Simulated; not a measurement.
# BaTiO3 (Pm-3m): a soft mode frozen in, part 2 of 3

Aim: this structure of BaTiO3 (Pm-3m) is to be tested for unstable modes, and one is followed downhill.

DFT PBEsol, scalar-relativistic, plane waves, PAW.

So far. Step 4 (The mode frozen in, largest atomic shift 0.08 Å): The run ends at a pressure of 1.78 GPa, with forces up to 0.12 eV/Å. Step 5 (Energy along the mode, all amplitudes (two of the runs …): The lowest of the steps tried is at 0.08 Å, 2.31 meV/atom below the parent; the bottom of the well need not coincide with a step.

### 6. Relaxation from the frozen mode

Starting from the lowest point found, all atoms and the cell are let go, so that strain and other modes of the same symmetry can join in.

The input, input.yaml:

```yaml
crystal:
  lattice:
    - [3.9698861529, 0.0, 0.0]
    - [0.0, 3.9698861529, 0.0]
    - [0.0, 0.0, 3.9698861529]
  atoms:
    - { symbol: Ba, position: [0.5, 0.5001706, 0.5001706] }
    - { symbol: Ti, position: [0.0, 0.0118283595, 0.0118283595] }
    - { symbol: O, position: [0.5, -0.009555608, -0.009555608] }
    - { symbol: O, position: [0.0, 0.482257908, -0.009555608] }
    - { symbol: O, position: [0.0, -0.009555608, 0.482257908] }
kpoints:
  mp_grid: { grid: [8, 8, 8] }
hamiltonian:
  xc: pbesol
scf:
  occupations: { method: fixed }
output:
  forces: true
  stress: true
  eigenvalues: true
relax:
  adjacent_minimum: "off"
  f_tol: 0.002
  max_steps: 120
  cell: { stress_tol: 0.03 }
```

On the command line:

```console
$ dft run input.yaml --threads 4 --pin off --max-ram 7168MiB --backend cpu --events-out ev --progress --plain --runs-dir out
```

Numbers of over 12 decimals in the logs are rounded to 6 here.

Output:

```text
[...]
Crystal: 5 atoms, lattice volume = 62.565 Å³
Basis set: ecut = 420 eV, 1237 PW (Γ), exchange–correlation on 54×54×54 points (8 copies of the dense FFT grid, shifted against one another)
Bands: 25, of which v1, the nominal top of the filled ones, is band 20 counted from 1 (19 counted from 0)
Symmetry: 4 space group operations
[...]
k-points: 105 of 512 (time reversal used)
[...]
SCF iter   1: F=—  HF=-10027.507567 eV  |F-HF|=—  |Δ(HF+E_count)|=         —  Δρ=1.70e-2  dr2=1.54e-1  ethr=1.77e-3  ⟨swp⟩=4.5  Hψ=11130  notcnv=0  defer=236
[...]
SCF iter   8: F=-10027.474087 eV  HF=-10027.474087 eV  |F-HF|=5.13e-8  |Δ(HF+E_count)|=   1.84e-7  Δρ=1.12e-5  dr2=7.27e-8  ethr=2.50e-10  ⟨swp⟩=10.1  Hψ=16497  notcnv=0
SCF 1 converged in 8 iterations: F = -10027.474087 eV  dr2 = 7.27e-8
[...]
relax step   1: F+E_penalty+E_count = -10027.47408715 eV  Δ(F+E_penalty+E_count) = +0.000e0 eV  max|allowed force component| = 1.139e-1 eV/Å  Δτ_max = 0.0000 Å  P = +1.781 GPa  Ω = 62.565 Å³  (8 SCF iters, dr2 threshold 1.00e-7 eV, accepted)
Crystal: 5 atoms, lattice volume = 63.190 Å³
[...]
iter 1 solved again at ethr=2.57e-6 eV; its pass at ethr=3.10e-3 eV (dr2=1.03e-3 eV) is discarded
[...]
SCF iter   6: F=-10027.477348 eV  HF=-10027.477348 eV  |F-HF|=5.48e-8  |Δ(HF+E_count)|=   1.58e-7  Δρ=1.32e-5  dr2=9.71e-8  ethr=1.25e-9  ⟨swp⟩=9.5  Hψ=15124  notcnv=0
SCF 2 converged in 6 iterations: F = -10027.477348 eV  dr2 = 9.71e-8
relax step   2: F+E_penalty+E_count = -10027.47734835 eV  Δ(F+E_penalty+E_count) = -3.261e-3 eV  max|allowed force component| = 4.975e-2 eV/Å  Δτ_max = 0.0088 Å  P = -0.068 GPa  Ω = 63.190 Å³  energy of the carried Pulay correction = -2.365e-3 eV  (6 SCF iters, dr2 threshold 5.00e-7 eV, accepted)
Crystal: 5 atoms, lattice volume = 63.268 Å³
[...]
SCF iter   5: F=-10027.477798 eV  HF=-10027.477798 eV  |F-HF|=1.39e-7  |Δ(HF+E_count)|=   7.65e-9  Δρ=2.24e-5  dr2=2.40e-7  ethr=1.25e-9  ⟨swp⟩=9.9  Hψ=15548  notcnv=0
SCF 3 converged in 5 iterations: F = -10027.477798 eV  dr2 = 2.40e-7
relax step   3: F+E_penalty+E_count = -10027.47779803 eV  Δ(F+E_penalty+E_count) = -4.497e-4 eV  max|allowed force component| = 6.402e-2 eV/Å  Δτ_max = 0.0053 Å  P = -0.307 GPa  Ω = 63.268 Å³  energy of the carried Pulay correction = -2.658e-3 eV  (5 SCF iters, dr2 threshold 5.00e-7 eV, accepted)
[...]
relax step   4: F+E_penalty+E_count = -10027.47845850 eV  Δ(F+E_penalty+E_count) = -6.605e-4 eV  max|allowed force component| = 4.717e-2 eV/Å  Δτ_max = 0.0038 Å  P = -0.162 GPa  Ω = 63.238 Å³  energy of the carried Pulay correction = -2.546e-3 eV  (4 SCF iters, dr2 threshold 5.00e-7 eV, accepted)
[...]
relax step   5: F+E_penalty+E_count = -10027.47822511 eV  Δ(F+E_penalty+E_count) = +2.334e-4 eV  max|allowed force component| = 2.759e-2 eV/Å  Δτ_max = 0.0168 Å  P = -0.147 GPa  Ω = 63.468 Å³  energy of the carried Pulay correction = -3.410e-3 eV  (7 SCF iters, dr2 threshold 2.01e-7 eV, accepted)
[...]
relax step   6: F+E_penalty+E_count = -10027.47887612 eV  Δ(F+E_penalty+E_count) = -6.510e-4 eV  max|allowed force component| = 4.055e-3 eV/Å  Δτ_max = 0.0052 Å  P = +0.004 GPa  Ω = 63.350 Å³  energy of the carried Pulay correction = -2.966e-3 eV  (5 SCF iters, dr2 threshold 3.56e-7 eV, accepted)
[...]
relax step   7: F+E_penalty+E_count = -10027.47883364 eV  Δ(F+E_penalty+E_count) = +4.248e-5 eV  max|allowed force component| = 6.419e-4 eV/Å  Δτ_max = 0.0005 Å  P = -0.004 GPa  Ω = 63.362 Å³  energy of the carried Pulay correction = -3.012e-3 eV  (6 SCF iters, dr2 threshold 1.03e-9 eV, accepted)
[...]
relax step   8: F+E_penalty+E_count = -10027.48255494 eV  Δ(F+E_penalty+E_count) = -3.721e-3 eV  max|allowed force component| = 7.473e-4 eV/Å  Δτ_max = 0.0000 Å  P = +0.092 GPa  Ω = 63.362 Å³  stress off target by 1.50e-1 GPa  SCF on the basis re-selected at this cell (its energy is not comparable with the rows above)  (7 SCF iters)
[...]
relax step   9: F+E_penalty+E_count = -10027.48238160 eV  Δ(F+E_penalty+E_count) = +1.733e-4 eV  max|allowed force component| = 7.201e-4 eV/Å  Δτ_max = 0.0017 Å  P = +0.011 GPa  Ω = 63.418 Å³  energy of the carried Pulay correction = -2.089e-4 eV  (5 SCF iters, dr2 threshold 5.65e-8 eV, accepted)
[...]
SCF iter   7: F=-10027.482618 eV  HF=-10027.482618 eV  |F-HF|=1.82e-12  |Δ(HF+E_count)|=  9.91e-10  Δρ=5.76e-8  dr2=2.09e-12  ethr=1.00e-12  ⟨swp⟩=11.0  Hψ=18992  notcnv=0
SCF 10 converged in 7 iterations: F = -10027.482618 eV  dr2 = 2.09e-12
relax step  10: F+E_penalty+E_count = -10027.48261795 eV  Δ(F+E_penalty+E_count) = -2.364e-4 eV  max|allowed force component| = 7.364e-4 eV/Å  Δτ_max = 0.0000 Å  P = +0.013 GPa  Ω = 63.418 Å³  stress off target by 1.61e-2 GPa  SCF on the basis re-selected at this cell (its energy is not comparable with the rows above)  (7 SCF iters)
[...]
SCF converged after 7 iterations
Free energy (F): -10027.482618 eV
[...]
Internal energy: -10027.482618 eV  (E = F + TS)
E sigma→0 (E₀):  -10027.482618 eV
Fermi energy:    10.313570 eV
[...]
--- Forces (eV/Å), atoms counted from 1 ---
  atom   1  Ba     0.00000000    -0.00007121    -0.00007121
  atom   2  Ti    -0.00000000    -0.00018971    -0.00018971
  atom   3  O     -0.00000000     0.00073634     0.00073634
  atom   4  O     -0.00000000    -0.00033515    -0.00014066
  atom   5  O     -0.00000000    -0.00014066    -0.00033515
  max |Σ_I F_I| component: 3.99e-7 eV/Å
--- Stress (GPa, compression-positive) ---
        0.008276       0.000000       0.000000
        0.000000       0.016075      -0.000061
        0.000000      -0.000061       0.016075
  P = ⅓ Tr σ = 0.0135 GPa (0.135 kbar)
--- Band table (eV; the first three rows and the last of 105) ---
  k-point 0: bands = [... 16 lower, 9.1310, 9.9054, 9.9141, 10.0054, 12.4575, 12.6519, 12.7180, 14.7912, ... 1 higher]
  k-point 1: bands = [... 16 lower, 9.0258, 9.6426, 9.8235, 9.9433, 12.5411, 12.8445, 12.8897, 14.7996, ... 1 higher]
  k-point 2: bands = [... 16 lower, 8.7630, 9.0990, 9.6500, 9.7815, 12.6020, 13.3855, 13.3906, 14.7962, ... 1 higher]
  k-point 104: bands = [... 16 lower, 7.9857, 10.1712, 10.2965, 10.3136, 14.7142, 14.7474, 14.8350, 16.9236, ... 1 higher]
--- Relaxed structure (8 steps of the walk, 8 accepted, 2 SCFs on fresh bases) ---
  F+E_penalty+E_count = -10027.48261795 eV   max|allowed force component| = 7.364e-4 eV/Å   (the final SCF, on the basis selected at the relaxed cell)
  cell:  # Å, volume = 63.4178 Å³
    - [3.949937, 0, 0]
    - [0, 4.006925, 0.00722209]
    - [0, 0.00722209, 4.006925]
  atoms:
    - { symbol: Ba, position: [0.500000, 0.502691, 0.502691] }
    - { symbol: Ti, position: [0, 0.015466, 0.015466] }
    - { symbol: O, position: [0.500000, -0.012932, -0.012932] }
    - { symbol: O, position: [0, 0.480506, -0.010586] }
    - { symbol: O, position: [0, -0.010586, 0.480506] }
```

Run time: 2.2 min. Hardware: 4 threads of Arm Neoverse N1, shared host; peak memory 0.54 GiB.

The steps of the relaxation:

```csv
step,energy less that of the first step (eV),largest force component (eV/Å),pressure (GPa),volume (Å³)
1,0.0000,0.1139,1.78,62.57
2,-0.0033,0.0497,-0.07,63.19
3,-0.0037,0.0640,-0.31,63.27
4,-0.0044,0.0472,-0.16,63.24
5,-0.0041,0.0276,-0.15,63.47
6,-0.0048,0.0041,0.00,63.35
7,-0.0047,0.0006,0.00,63.36
8*,-0.0085,0.0007,0.09,63.36
9,-0.0083,0.0007,0.01,63.42
10*,-0.0085,0.0007,0.01,63.42
```

Relaxation steps marked * repeat the geometry before them on a plane-wave basis chosen anew for their cell, so energy and pressure can jump there.

Forces are held to the 4 operations that the run works with; a distortion that breaks them can't arise in this run.

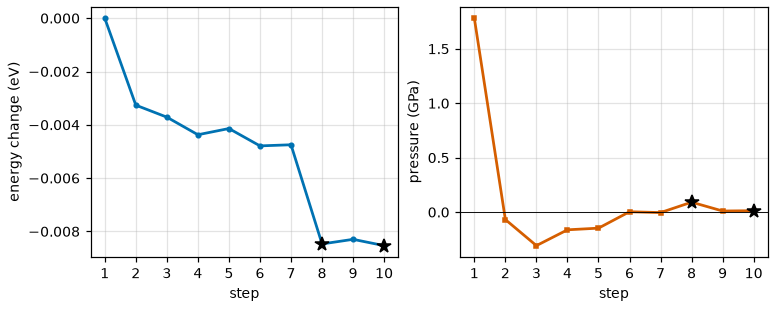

Energy and pressure along the relaxation. Stars mark steps on a basis chosen anew.

```csv
"conventional cell, symmetrised",before,after,change
a (Å),3.970,3.950,-0.5 %
b (Å),5.614,5.656,+0.8 %
c (Å),5.614,5.677,+1.1 %
volume (Å³/atom),12.51,12.68,+1.4 %
```

The atoms that moved most (Å, as changes of fractional coordinates times the final cell):

```csv
atom,dx,dy,dz,length
Ti2,0.000,0.015,0.015,0.021
O3,0.000,-0.014,-0.014,0.019
Ba1,0.000,0.010,0.010,0.014
O5,0.000,-0.004,-0.007,0.008
O4,0.000,-0.007,-0.004,0.008
```

The relaxed structure:

```xyz
5
Lattice="3.9499 0.0000 0.0000 0.0000 4.0069 0.0072 0.0000 0.0072 4.0069" Properties=species:S:1:pos:R:3 pbc="T T T"
Ba    1.9750    2.0179    2.0179
Ti    0.0000    0.0621    0.0621
O     1.9750   -0.0519   -0.0519
O     0.0000    1.9253   -0.0389
O     0.0000   -0.0389    1.9253
```

This step gave:

- pressure: 0.01348 GPa
- gap on the k-mesh: 2.144 eV
- volume per atom: 12.68 Å³

The distorted start has space group Amm2; the relaxation ends in Amm2.

### 7. The new phase in its own primitive cell

The relaxed structure is symmetrised, reduced to its primitive cell and relaxed tightly, as its phonons need.

The input, input.yaml:

```yaml
crystal:
  lattice:
    - [3.9499365261, 0.0, 0.0]
    - [0.0, 2.8282169942, 2.8384305682]
    - [0.0, -2.8282169942, 2.8384305682]
  atoms:
    - { symbol: Ba, position: [0.5, 0.502690926, 0.502690926] }
    - { symbol: Ti, position: [0.0, 0.0154659334, 0.0154659334] }
    - { symbol: O, position: [0.5, 0.9870683732, 0.9870683732] }
    - { symbol: O, position: [0.0, 0.4805060301, 0.9894143888] }
    - { symbol: O, position: [0.0, 0.9894143888, 0.4805060301] }
kpoints:
  mp_grid: { grid: [6, 6, 6] }
hamiltonian:
  xc: pbesol
scf:
  occupations: { method: fixed }
output:
  forces: true
  stress: true
  eigenvalues: true
relax:
  adjacent_minimum: "off"
  f_tol: 0.001
  max_steps: 60
  cell: { stress_tol: 0.01 }
```

Output:

```text
[...]
Crystal: 5 atoms, lattice volume = 63.418 Å³
Basis set: ecut = 420 eV, 1229 PW (Γ), exchange–correlation on 54×54×54 points (8 copies of the dense FFT grid, shifted against one another)
Bands: 25, of which v1, the nominal top of the filled ones, is band 20 counted from 1 (19 counted from 0)
Symmetry: 4 space group operations
[...]
k-points: 52 of 216 (time reversal used)
[...]
--- Relaxed structure (5 steps of the walk, 5 accepted, 1 SCFs on fresh bases) ---
[...]
cell:  # Å, volume = 63.4247 Å³
    - [3.949885, 0, 0]
    - [0, 2.828352, 2.838640]
    - [0, -2.828352, 2.838640]
  atoms:
    - { symbol: Ba, position: [0.5, 0.502707, 0.502707] }
    - { symbol: Ti, position: [0, 0.015505, 0.015505] }
    - { symbol: O, position: [0.5, 0.987098, 0.987098] }
    - { symbol: O, position: [0, 0.480481, 0.989356] }
    - { symbol: O, position: [0, 0.989356, 0.480481] }
[key lines of the parts left out:]
SCF converged after 8 iterations
Free energy (F): -10027.482643 eV
Fermi energy:    10.311884 eV
P = ⅓ Tr σ = 0.0020 GPa (0.020 kbar)
```

The job ended after 30 s (4 threads; peak memory 0.47 GiB; 1.9 min of CPU time).

Little changed from the start: no atom moved by 0.005 Å and no cell edge by 0.1 %.

Numbers from this step:

- pressure: 0.002035 GPa
- gap on the k-mesh: 2.145 eV
- direct gap on mesh: 2.454 eV

The largest force component left is 0.36 meV/Å and the pressure is 0.002 GPa, within the tolerances set. The cell now holds 12.68 Å³/atom.

[end of part 2 of 3]

[Logs are printed without paths, hosts, clocks, repeated set-up lines and the standing remarks that a program may print on its own settings, such as how far it seeks lower states.]

[Hosts, paths, dates, database ids (printed as entryN), source tags and the programs' standing remarks are cut or masked in the printed files.]
